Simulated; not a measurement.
# Real and imaginary parts of ε for GaS

GaS (space group P6₃/mmc, No. 194), a = 3.585 Å and c = 15.500 Å. The response was computed with PBEsol, for independent particles, on a mesh of 9 × 9 × 2 k-points with the bands interpolated in between, with Gaussian lines of 0.17 eV full width.

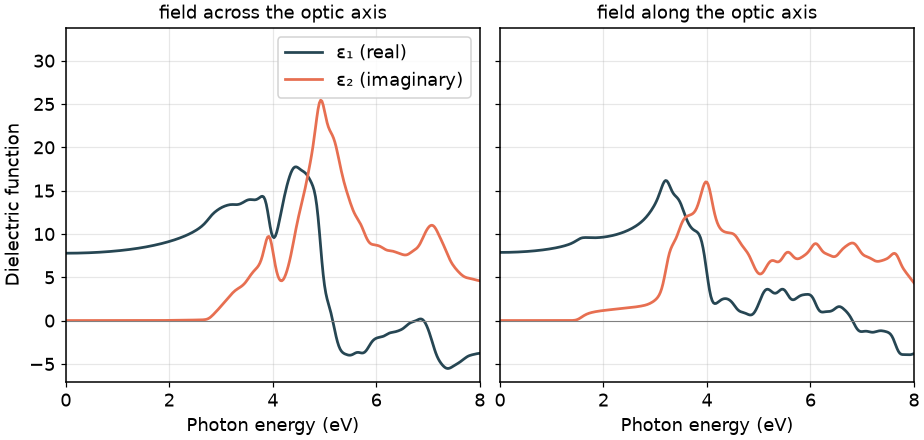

With the ions held still, the dielectric constant at zero frequency is 7.77 with the field across the optic axis; its root, 2.79, is the refractive index between the lattice vibrations and the gap. ε₂ is largest at 4.9 eV, where it reaches 25.4, with further clear peaks at 3.9 and 7.1 eV. ε₁ first turns negative at 5.2 eV. With the field along the optic axis, ε₁ starts from 7.86 (an index of 2.80). ε₂ is largest at 4.0 eV, where it reaches 16.0, with further clear peaks at 6.1 and 6.8 eV. ε₁ turns negative at 6.8 eV. The smallest vertical gap is 1.54 eV; what little ε₂ shows below it comes from the line width.

Excitons are missing, so measured absorption is stronger near its onset. Local fields are left out too. The gap of PBEsol is as a rule too small: direct transitions that show just above it here may need more energy in the real crystal.

Cost of the run (SCF, optical response and bands, PBEsol, GaS, 8 atoms, k-mesh 7×7×2, cutoff 420 eV, dense mesh 9×9×2): 81 s of wall time on 4 threads of AMD EPYC 7R43 (Zen 3), shared host.
